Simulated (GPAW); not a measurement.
# Se K ELNES/XANES of PdSeO3 (C2/m) from DFT

Aim: the near-edge shape at the Se K edge of PdSeO3 (C2/m), and what the core hole does to it.

Program: GPAW 26.7.0. Level of theory: X-ray absorption from dipole matrix elements to empty bands, plane-wave PAW LDA. Results are calculated unless marked as measured.

## (1) The structure

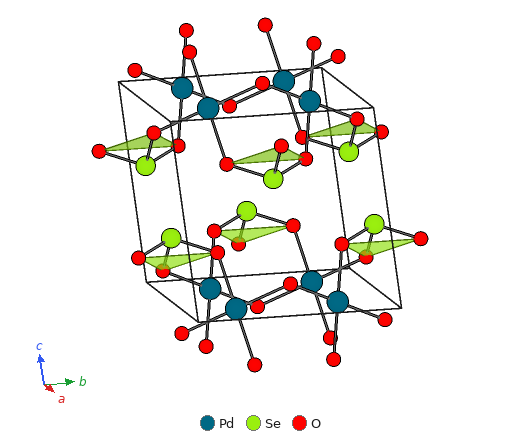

Start, viewed slightly off an axis; palladium blue, selenium green, oxygen red. This picture shows the conventional cell, with its axes. Some periodic images of atoms are drawn too.

Coordinates:

```xyz
10
Lattice="3.4752 -3.5163 0.0000 3.4752 3.5163 0.0000 -3.3372 0.0000 6.2064" Properties=species:S:1:pos:R:3 pbc="T T T"
Pd    1.7376    1.7582    0.0000
Pd    1.7376   -1.7582    0.0000
Se    3.4512    0.0000    2.1901
Se    0.1620    0.0000    4.0163
O    -0.7458   -1.3662    4.4285
O     1.3446    0.0000    5.3716
O    -0.7458    1.3662    4.4285
O     2.2686    0.0000    0.8349
O     4.3590    1.3662    1.7779
O     4.3590   -1.3662    1.7779
```

## (2) Ground state of the crystal

A plain self-consistent run shows whether there is a gap, which decides the set-up of the core-hole run.

Input file scf.py:

```python
import numpy as np
from ase import Atoms
from ase.parallel import parprint, paropen
from gpaw import GPAW, PW, FermiDirac, Mixer, MixerDif, setup_paths
from gpaw.test import gen
setup_paths.insert(0, '.')
gen('Se', name='nch1s', xcname='LDA', corehole=(1, 0, 0), write_xml=True)
from gpaw.mpi import world
world.barrier()

atoms = Atoms('Pd2Se2O6',
    cell=[[3.47519524, -3.51633751, 0],
     [3.47519524, 3.51633751, 0],
     [-3.33719721, 0, 6.20642663]],
    scaled_positions=[[0, 0.5, 0],
     [0.5, 0, 0],
     [0.66597437, 0.66597437, 0.35287902],
     [0.33402563, 0.33402563, 0.64712098],
     [0.42956469, 0.04104452, 0.71353879],
     [0.60900899, 0.60900899, 0.86548311],
     [0.04104452, 0.42956469, 0.71353879],
     [0.39099101, 0.39099101, 0.13451689],
     [0.57043531, 0.95895548, 0.28646121],
     [0.95895548, 0.57043531, 0.28646121]],
    pbc=True)
atoms.calc = calc = GPAW(legacy_gpaw=True, mode=PW(500, force_complex_dtype=True), xc='LDA', setups={2: 'nch1s'},
    kpts={'size': (5, 5, 4), 'gamma': True}, occupations=FermiDirac(0.05),
    charge=0, mixer=Mixer(0.1, 5, 50), maxiter=150,
    convergence={'density': 0.0001, 'eigenstates': 1e-6}, txt='scf.txt')
energy = atoms.get_potential_energy() + calc.get_reference_energy()
ef = calc.get_fermi_level()
out = dict(energy=energy, fermi=ef, forces=atoms.get_forces().tolist())
parprint(f'all-electron energy {energy:.4f} eV, Fermi level {ef:.4f} eV')
ev = np.array([[calc.get_eigenvalues(k, s) for k in range(len(calc.get_ibz_k_points()))] for s in range(calc.get_number_of_spins())])
out['homo'], out['lumo'], out['counts'] = ev[ev < ef].max(), ev[ev > ef].min(), sorted(set((ev < ef).sum((0, 2)).tolist()))
out['filled'] = (ev[:, 0] < ef).sum(1).tolist()
import json
with paropen('out.json', 'w') as f:
    json.dump(out, f)
```

Started as:

```console
$ OMP_NUM_THREADS=1 mpirun -n 4 gpaw python scf.py
```

Numbers of over 12 decimals in the logs are rounded to 6 here.

Log:

```text
Input parameters:
  convergence: {density: 0.0001,
                eigenstates: 1e-06}
  kpts: {gamma: True,
         size: (5, 5, 4)}
  maxiter: 150
  mixer: {backend: pulay,
          beta: 0.1,
          method: separate,
          nmaxold: 5,
          weight: 50}
  mode: {ecut: 500.0,
         force_complex_dtype: True,
         name: pw}
  occupations: {fixmagmom: False,
                name: fermi-dirac,
                width: 0.05}
  setups: {2: nch1s}

Initialize ...

[... PAW data sets ...]

Reference energy: -418397.951880  # eV

Spin-paired calculation

[... convergence settings ...]
Symmetries present (total): 2
  [... symmetry matrices ...]

100 k-points: 5 x 5 x 4 Monkhorst-Pack grid + [0.000000,0.000000,1/8]
33 k-points in the irreducible part of the Brillouin zone
       k-points in crystal coordinates                weights
   0:     0.00000000    0.00000000    0.00000000          1/100
   1:     0.00000000    0.00000000    0.25000000          2/100
   2:     0.00000000    0.00000000    0.50000000          1/100
   3:     0.20000000   -0.20000000    0.00000000          2/100
   4:     0.20000000   -0.20000000    0.25000000          4/100
   5:     0.20000000   -0.20000000    0.50000000          2/100
   6:     0.20000000    0.00000000   -0.25000000          4/100
   7:     0.20000000    0.00000000    0.00000000          4/100
   8:     0.20000000    0.00000000    0.25000000          4/100
   9:     0.20000000    0.00000000    0.50000000          4/100
          ...
  32:     0.40000000    0.40000000    0.50000000          2/100

Wave functions: Plane wave expansion
  Cutoff energy: 500.000 eV
  Number of coefficients (min, max): 3819, 3872
  Pulay-stress correction: 0.000000 eV/Ang^3 (de/decut=0.000000)
  Using FFTW library
  Wavefunction extrapolation:
    Improved wavefunction reuse through dual PAW basis

Occupation numbers: Fermi-Dirac:
  width: 0.0500  # eV

Eigensolver
   Davidson(niter=2)

Densities:
  Coarse grid: 27*27*40 grid
  Fine grid: 54*54*80 grid
  Total Charge: 0.000000

Density mixing:
  Method: separate
  Backend: pulay
  Linear mixing parameter: 0.1
  old densities: 5
  Width of damping distribution: 1.1
  Damping of long wavelength oscillations: 50

[... Hamiltonian set-up ...]
Number of atoms: 10
Number of atomic orbitals: 56
Number of bands in calculation: 52
Number of valence electrons: 80
Bands to converge: occupied

... initialized

Initializing position-dependent things.

Density initialized from atomic densities
Creating initial wave functions:
  52 bands from LCAO basis set

         O   O

       O   Se

                  Se  O

                Od  O

             Pd

Atomic positions and initial magnetic moments

Positions:
   0 Pd     1.737598    1.758169    0.000000    ( 0.0000,  0.0000,  0.0000)
   1 Pd     1.737598   -1.758169    0.000000    ( 0.0000,  0.0000,  0.0000)
   2 Se     3.451155    0.000000    2.190118    ( 0.0000,  0.0000,  0.0000)
   3 Se     0.162038   -0.000000    4.016309    ( 0.0000,  0.0000,  0.0000)
   4 O     -0.745761   -1.366168    4.428526    ( 0.0000,  0.0000,  0.0000)
   5 O      1.344562   -0.000000    5.371557    ( 0.0000,  0.0000,  0.0000)
   6 O     -0.745761    1.366168    4.428526    ( 0.0000,  0.0000,  0.0000)
   7 O      2.268631   -0.000000    0.834869    ( 0.0000,  0.0000,  0.0000)
   8 O      4.358954    1.366168    1.777900    ( 0.0000,  0.0000,  0.0000)
   9 O      4.358954   -1.366168    1.777900    ( 0.0000,  0.0000,  0.0000)

Unit cell:
           periodic     x           y           z      points  spacing
  1. axis:    yes    3.475195   -3.516338    0.000000    27     0.1710
  2. axis:    yes    3.475195    3.516338    0.000000    27     0.1710
  3. axis:    yes   -3.337197    0.000000    6.206427    40     0.1552

  Lengths:   4.943846   4.943846   7.046745
  Angles:  109.444600 109.444600  90.674316

Effective grid spacing dv^(1/3) = 0.1733

iter:   1   -72.111636
iter:   2   -63.811085   -0.86  -0.96
iter:   3   -58.331726   -0.52  -1.09
iter:   4   -57.960187   -1.94  -1.41
iter:   5   -57.750716   -2.24  -1.55
iter:   6   -57.677134   -2.02  -1.91
iter:   7   -57.634123   -2.77  -2.25
iter:   8   -57.633775   -3.53  -2.58
iter:   9   -57.631766c  -3.74  -2.67
iter:  10   -57.632080c  -4.08  -2.97
iter:  11   -57.631657c  -4.78  -3.16
iter:  12   -57.631630c  -5.52  -3.33
iter:  13   -57.631617c  -5.83  -3.44
iter:  14   -57.631604c  -5.96  -3.68
iter:  15   -57.631604c  -6.52c -3.76
iter:  16   -57.631599c  -6.70c -4.02c

Converged after 16 iterations.

Dipole moment: (-0.000000, -0.000000, -0.000000) |e|*Ang

Energy contributions relative to reference atoms: (reference = -418397.951880)

Kinetic:        +30.170862
Potential:      -35.613480
External:        +0.000000
XC:             -51.879064
Entropy (-ST):   -0.000154
Local:           -0.309840
SIC:             +0.000000
--------------------------
Free energy:    -57.631676
Extrapolated:   -57.631599

Showing only first 2 kpts
 Kpt  Band  Eigenvalues  Occupancy
  0    38      3.27039    2.00000
  0    39      3.69638    1.99682
  0    40      4.28113    0.01040
  0    41      5.63427    0.00000

  1    38      3.32109    2.00000
  1    39      3.67629    1.99787
  1    40      4.33847    0.00332
  1    41      5.75218    0.00000

Fermi level: 4.01845

Gap: 0.585 eV
Transition (v -> c):
  (s=0, k=0, n=39, [0.00, 0.00, 0.00]) -> (s=0, k=0, n=40, [0.00, 0.00, 0.00])
No difference between direct/indirect transitions

Forces in eV/Ang:
  0 Pd   -0.00000   -0.00000   -0.00000
  1 Pd   -0.00000    0.00000   -0.00000
  2 Se    0.04675    0.00000    0.01805
  3 Se   -0.04675    0.00000   -0.01805
  4 O    -0.19645   -0.21086    0.38726
  5 O     0.33134    0.00000    0.41123
  6 O    -0.19645    0.21086    0.38726
  7 O    -0.33134    0.00000   -0.41123
  8 O     0.19645    0.21086   -0.38726
  9 O     0.19645   -0.21086   -0.38726
Scalar-relativistic atomic LDA calculation for Se (Selenium, Z=34)
Core hole in 1s state (1s occupation: 2.0)
600 radial gridpoints.
|------------------------------------------------|
|------------------------------------------------|
[... the atom generator's iteration count ...]

Energy contributions:
-------------------------
Kinetic:    +2473.673807
XC:           -84.568572
Potential:  -4815.191637
-------------------------
Total:      -2426.086403

state      eigenvalue         ekin         rmax
-----------------------------------------------
1s^2.0 :  -458.454063   585.610500        0.029
2s^2.0 :   -58.944272   113.958427        0.165
2p^6.0 :   -51.926385   111.024402        0.132
3s^2.0 :    -7.811225    26.858720        0.503
3p^6.0 :    -5.612216    24.321149        0.500
3d^10.0:    -1.962010    19.216000        0.451
4s^2.0 :    -0.642093     3.714776        1.502
4p^4.0 :    -0.244602     2.288913        1.798
-----------------------------------------------
(units: Bohr and Hartree)

Generating PAW setup
Kinetic energy of the core from tauc = 2487.595922257975
Cutoffs:
rc(s)=1.600
rc(p)=1.900
rc(d)=1.600
rc(vbar)=1.440
rc(comp)=1.600
rc(nct)=1.900

Kinetic energy of the core states: 2457.088603
Charge: 0.0
Core electrons: 28.0
Valence electrons: 6.0
Pseudo-core charge: 1.089569
Shape function alpha=3.906
Pseudo-electron charge 7.390631
state    eigenvalue         norm
--------------------------------
4s(2) :    -0.642093     1.095786
*s    :     0.357907
4p(4) :    -0.244602     1.027373
*p    :     0.755398
*d    :     0.000000
--------------------------------

Diagonalizing with gridspacing h=0.050

state   all-electron     PAW
-------------------------------
4s:      -0.642093    -0.642657
4p:      -0.244602    -0.244988
*d:                    0.040490
*f:                    0.073581
-------------------------------
all-electron energy -418455.5835 eV, Fermi level 4.0185 eV
```

Wall time 60 s (4 MPI ranks of AMD EPYC 7R43, shared host); peak memory 0.27 GiB.

The mesh shows a gap of 0.58 eV, so the hole is first treated in a charged cell, without the excited electron.

## (3) Spectrum without a core hole, Se atom 3

Without a hole the spectrum is the empty density of states of the right symmetry on the absorber, weighted by matrix elements. It needs only the small cell and serves as the baseline. The data set with a hole of occupation 0 only carries the core orbital.

The absorber has 2 O at 1.69 Å and 1 O at 1.80 Å (distorted pyramidal, site symmetry m).

Input file xas.py:

```python
import numpy as np
from ase import Atoms
from ase.parallel import parprint, paropen
from gpaw import GPAW, PW, FermiDirac, Mixer, MixerDif, setup_paths
from gpaw.test import gen
setup_paths.insert(0, '.')
gen('Se', name='nch1s', xcname='LDA', corehole=(1, 0, 0), write_xml=True)
from gpaw.mpi import world
world.barrier()

atoms = Atoms('Pd2Se2O6',
    cell=[[3.47519524, -3.51633751, 0],
     [3.47519524, 3.51633751, 0],
     [-3.33719721, 0, 6.20642663]],
    scaled_positions=[[0, 0.5, 0],
     [0.5, 0, 0],
     [0.66597437, 0.66597437, 0.35287902],
     [0.33402563, 0.33402563, 0.64712098],
     [0.42956469, 0.04104452, 0.71353879],
     [0.60900899, 0.60900899, 0.86548311],
     [0.04104452, 0.42956469, 0.71353879],
     [0.39099101, 0.39099101, 0.13451689],
     [0.57043531, 0.95895548, 0.28646121],
     [0.95895548, 0.57043531, 0.28646121]],
    pbc=True)
atoms.calc = calc = GPAW(legacy_gpaw=True, mode=PW(500, force_complex_dtype=True), xc='LDA', setups={2: 'nch1s'},
    kpts={'size': (5, 5, 4), 'gamma': True}, occupations=FermiDirac(0.02),
    charge=0, mixer=Mixer(0.1, 5, 50), maxiter=150,
    convergence={'density': 0.0001, 'eigenstates': 1e-6}, txt='scf.txt')
energy = atoms.get_potential_energy() + calc.get_reference_energy()
ef = calc.get_fermi_level()
out = dict(energy=energy, fermi=ef, forces=atoms.get_forces().tolist())
parprint(f'all-electron energy {energy:.4f} eV, Fermi level {ef:.4f} eV')
ev = np.array([[calc.get_eigenvalues(k, s) for k in range(len(calc.get_ibz_k_points()))] for s in range(calc.get_number_of_spins())])
out['homo'], out['lumo'], out['counts'] = ev[ev < ef].max(), ev[ev > ef].min(), sorted(set((ev < ef).sum((0, 2)).tolist()))
out['filled'] = (ev[:, 0] < ef).sum(1).tolist()

from ase.units import Ha
from gpaw.xas import dipole_matrix_elements
nb = int(calc.get_number_of_electrons() / 2) + 103
top, nb = nb, nb + 8 + nb // 12
nscf = calc.fixed_density(kpts={'size': (4, 4, 3), 'gamma': True}, nbands=nb,
    convergence={'bands': top, 'eigenstates': 5e-3}, maxiter=60, txt='nscf.txt')
cell = atoms.cell.array
ops = [cell.T @ U.T @ np.linalg.inv(cell.T) for U in nscf.wfs.kd.symmetry.op_scc]
filled = [40]  # bands filled in the ground state, by spin
E = np.arange(-25, 34, 0.1)
fwhm = np.interp(E, [4, 25], [2.33, 3.5])
Y, X, zero, highest = 0, 0, 1e9, 1e9
for spin in range(nscf.get_number_of_spins()):
    wfs = nscf.wfs
    mine = wfs.bd.get_slice()  # this rank's bands
    A = dipole_matrix_elements(wfs.setups[2])
    eps = np.zeros((wfs.kd.nibzkpts, nb))
    d = np.zeros((3, A.shape[1], wfs.kd.nibzkpts, nb), complex)
    for kpt in wfs.kpt_u:
        if kpt.s == spin and 2 in kpt.P_ani:
            eps[kpt.k, mine] = kpt.eps_n * Ha
            d[:, :, kpt.k, mine] = (kpt.weight * wfs.nspins / 2) ** 0.5 * np.inner(A, kpt.P_ani[2])
    world.sum(eps)
    world.sum(d)
    T = np.einsum('amkn,bmkn->abkn', d, d.conj()).real
    T = sum(np.einsum('ai,ijkn,bj->abkn', R, T, R) for R in ops) / len(ops)
    empty = np.ones_like(eps, bool) & (np.arange(nb) >= filled[spin])
    zero, highest = min(zero, eps[empty].min()), min(highest, eps[:, top - 1].min())
    lines = [(eps, T, empty)] if spin == 0 else lines + [(eps, T, empty)]
for eps, T, empty in lines:
    f = np.einsum('aakn->akn', T).reshape(3, -1)
    x = eps.ravel() - zero
    w = np.interp(x, E, fwhm) / 2.35482
    g = np.exp(-0.5 * ((E[:, None] - x) / w) ** 2) / (w * (2 * np.pi) ** 0.5)
    Y = Y + (f * empty.ravel()) @ g.T
    X = X + (f * ~empty.ravel()) @ g.T
out.update(E=E.round(2).tolist(), xas=Y.tolist(), xes=X.tolist(), zero=zero, valid=highest - zero, nk=len(eps), nb=nb)
for i in range(0, len(E), 10):
    parprint(f'{E[i]:7.2f}', *(f'{v:10.3e}' for v in Y[:, i]))
import json
with paropen('out.json', 'w') as f:
    json.dump(out, f)
```

Started as:

```console
$ OMP_NUM_THREADS=1 mpirun -n 4 gpaw python xas.py
```

Log:

```text
Input parameters:
  convergence: {density: 0.0001,
                eigenstates: 1e-06}
  kpts: {gamma: True,
         size: (5, 5, 4)}
  maxiter: 150
  mixer: {backend: pulay,
          beta: 0.1,
          method: separate,
          nmaxold: 5,
          weight: 50}
  mode: {ecut: 500.0,
         force_complex_dtype: True,
         name: pw}
  occupations: {fixmagmom: False,
                name: fermi-dirac,
[...]
*p    :     0.755398
*d    :     0.000000
--------------------------------

Diagonalizing with gridspacing h=0.050

state   all-electron     PAW
-------------------------------
4s:      -0.642093    -0.642657
4p:      -0.244602    -0.244988
*d:                    0.040490
*f:                    0.073581
-------------------------------
all-electron energy -418455.5835 eV, Fermi level 3.9961 eV
[...]
32.00  8.583e-08  5.751e-08  7.974e-08
  33.00  8.275e-08  5.671e-08  8.731e-08
[key lines of the parts left out:]
Converged after 16 iterations.
Dipole moment: (-0.000000, -0.000000, -0.000000) |e|*Ang
Free energy:    -57.631657
Fermi level: 3.99612
```

Wall time 84 s (4 MPI ranks); peak memory 0.38 GiB.

The Se K spectrum, Se atom 3, no core hole (energy from the lowest empty level; intensity scaled to a mean of 1 over the first 20 eV; polarised curves are means over the symmetry-equivalent atoms):

```
E (eV)  isotropic  ε ∥ x  ε ∥ y  ε ∥ z
  -2.0       0.01   0.01   0.01   0.01
  -0.5       0.14   0.17   0.13   0.12
   1.0       0.49   0.65   0.38   0.45
   2.5       1.66   2.30   1.13   1.55
   4.0       2.74   2.53   3.21   2.47
   5.5       1.58   1.16   1.91   1.65
   7.0       0.49   0.36   0.43   0.67
   8.5       0.54   0.65   0.32   0.65
  10.0       0.92   1.23   0.73   0.81
  11.5       1.10   1.18   1.39   0.73
  13.0       0.99   0.93   1.40   0.64
  14.5       0.73   0.65   0.98   0.55
  16.0       0.60   0.48   0.77   0.54
  17.5       0.61   0.48   0.73   0.61
  19.0       0.68   0.60   0.75   0.67
  20.5       0.74   0.72   0.79   0.71
  22.0       0.70   0.72   0.76   0.62
  23.5       0.63   0.69   0.73   0.48
  25.0       0.55   0.61   0.65   0.40
  26.5       0.50   0.51   0.58   0.41
  28.0       0.49   0.48   0.55   0.45
  29.5       0.50   0.52   0.49   0.49
  31.0       0.51   0.58   0.42   0.52
```

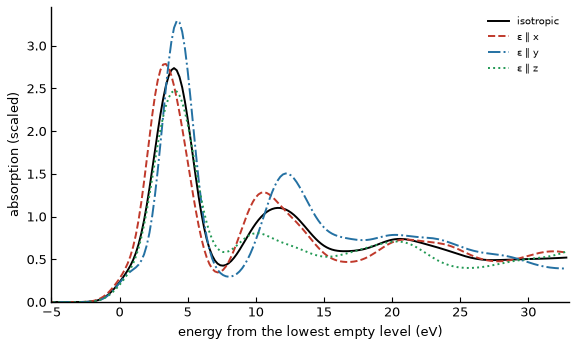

The Se K edge, Se atom 3, no core hole: main maxima at 4.0, 11.6 and 20.6 eV.

Main maxima below 30 eV (height): 4.0 eV (2.74), 11.6 eV (1.10) and 20.6 eV (0.74). A K edge sees empty p states on the absorber.

The same matrix elements for filled bands give the Se K emission of Se atom 3 (ground-state approximation; energy from the lowest empty level, largest value 1):

| E (eV) | emission |
| --- | --- |
| -24.0 | 0.00 |
| -22.5 | 0.03 |
| -21.0 | 0.09 |
| -19.5 | 0.22 |
| -18.0 | 0.07 |
| -16.5 | 0.00 |
| -15.0 | 0.00 |
| -13.5 | 0.01 |
| -12.0 | 0.01 |
| -10.5 | 0.04 |
| -9.0 | 0.50 |
| -7.5 | 1.00 |
| -6.0 | 0.62 |
| -4.5 | 0.39 |
| -3.0 | 0.34 |
| -1.5 | 0.20 |
| 0.0 | 0.04 |
| 1.5 | 0.00 |
| 3.0 | 0.00 |

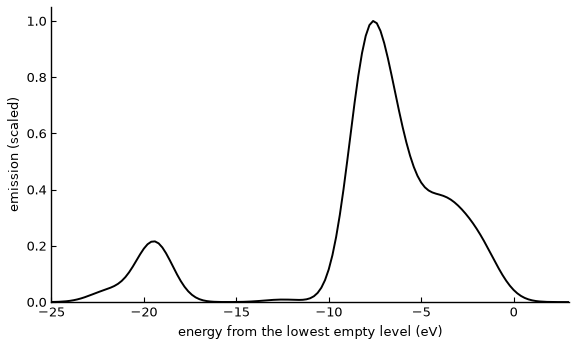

X-ray emission from the filled bands.

Emission maxima: -19.4 eV (0.22) and -7.6 eV (1.00).

## (4) Cell without a hole, the energy reference

The photon energy needs a difference of total energies, so the cell and mesh of the coming hole run are first run without a hole.

Edit scf.py of step 2 so:

```diff
@@ -26,3 +26,3 @@
 atoms.calc = calc = GPAW(legacy_gpaw=True, mode=PW(500, force_complex_dtype=True), xc='LDA', setups={2: 'nch1s'},
-    kpts={'size': (5, 5, 4), 'gamma': True}, occupations=FermiDirac(0.05),
+    kpts={'size': (4, 4, 3), 'gamma': True}, occupations=FermiDirac(0.02),
     charge=0, mixer=Mixer(0.1, 5, 50), maxiter=150,
```

Started as:

```console
$ OMP_NUM_THREADS=1 mpirun -n 4 gpaw python scf.py
```

Log:

```text
Input parameters:
  convergence: {density: 0.0001,
                eigenstates: 1e-06}
  kpts: {gamma: True,
         size: (4, 4, 3)}
  maxiter: 150
  mixer: {backend: pulay,
          beta: 0.1,
          method: separate,
          nmaxold: 5,
          weight: 50}
  mode: {ecut: 500.0,
         force_complex_dtype: True,
         name: pw}
  occupations: {fixmagmom: False,
                name: fermi-dirac,
[...]
4s(2) :    -0.642093     1.095786
*s    :     0.357907
4p(4) :    -0.244602     1.027373
*p    :     0.755398
*d    :     0.000000
--------------------------------

Diagonalizing with gridspacing h=0.050

state   all-electron     PAW
-------------------------------
4s:      -0.642093    -0.642657
4p:      -0.244602    -0.244988
*d:                    0.040490
*f:                    0.073581
-------------------------------
all-electron energy -418455.5812 eV, Fermi level 3.9954 eV
[key lines of the parts left out:]
Converged after 16 iterations.
Dipole moment: (-0.000000, -0.000000, -0.000000) |e|*Ang
Free energy:    -57.629306
Fermi level: 3.99536
```

Run time: 29 s. Hardware: 4 MPI ranks; peak memory 0.25 GiB.

Reference energy: -418455.581 eV with the cores included.

(Part 1 of 2 ends here.)

[Banner, clock and machine lines of the logs are left out without a mark of their own.]

[Logs are printed without paths, hosts, clocks, repeated set-up lines and the standing remarks that a program may print on its own settings, such as how far it seeks lower states.]

[Hosts, paths, dates, database ids (printed as entryN), source tags and the programs' standing remarks are cut or masked in the printed files.]

[Lists of maxima count a maximum above −3 eV only where it reaches 4 % of the highest in the window and stands out from its surroundings by 2 % of it (1.5 % where it reaches 55 %); shoulders and weaker maxima are passed over, and of the rest the first, up to two pre-edge ones and the few strongest are named.]
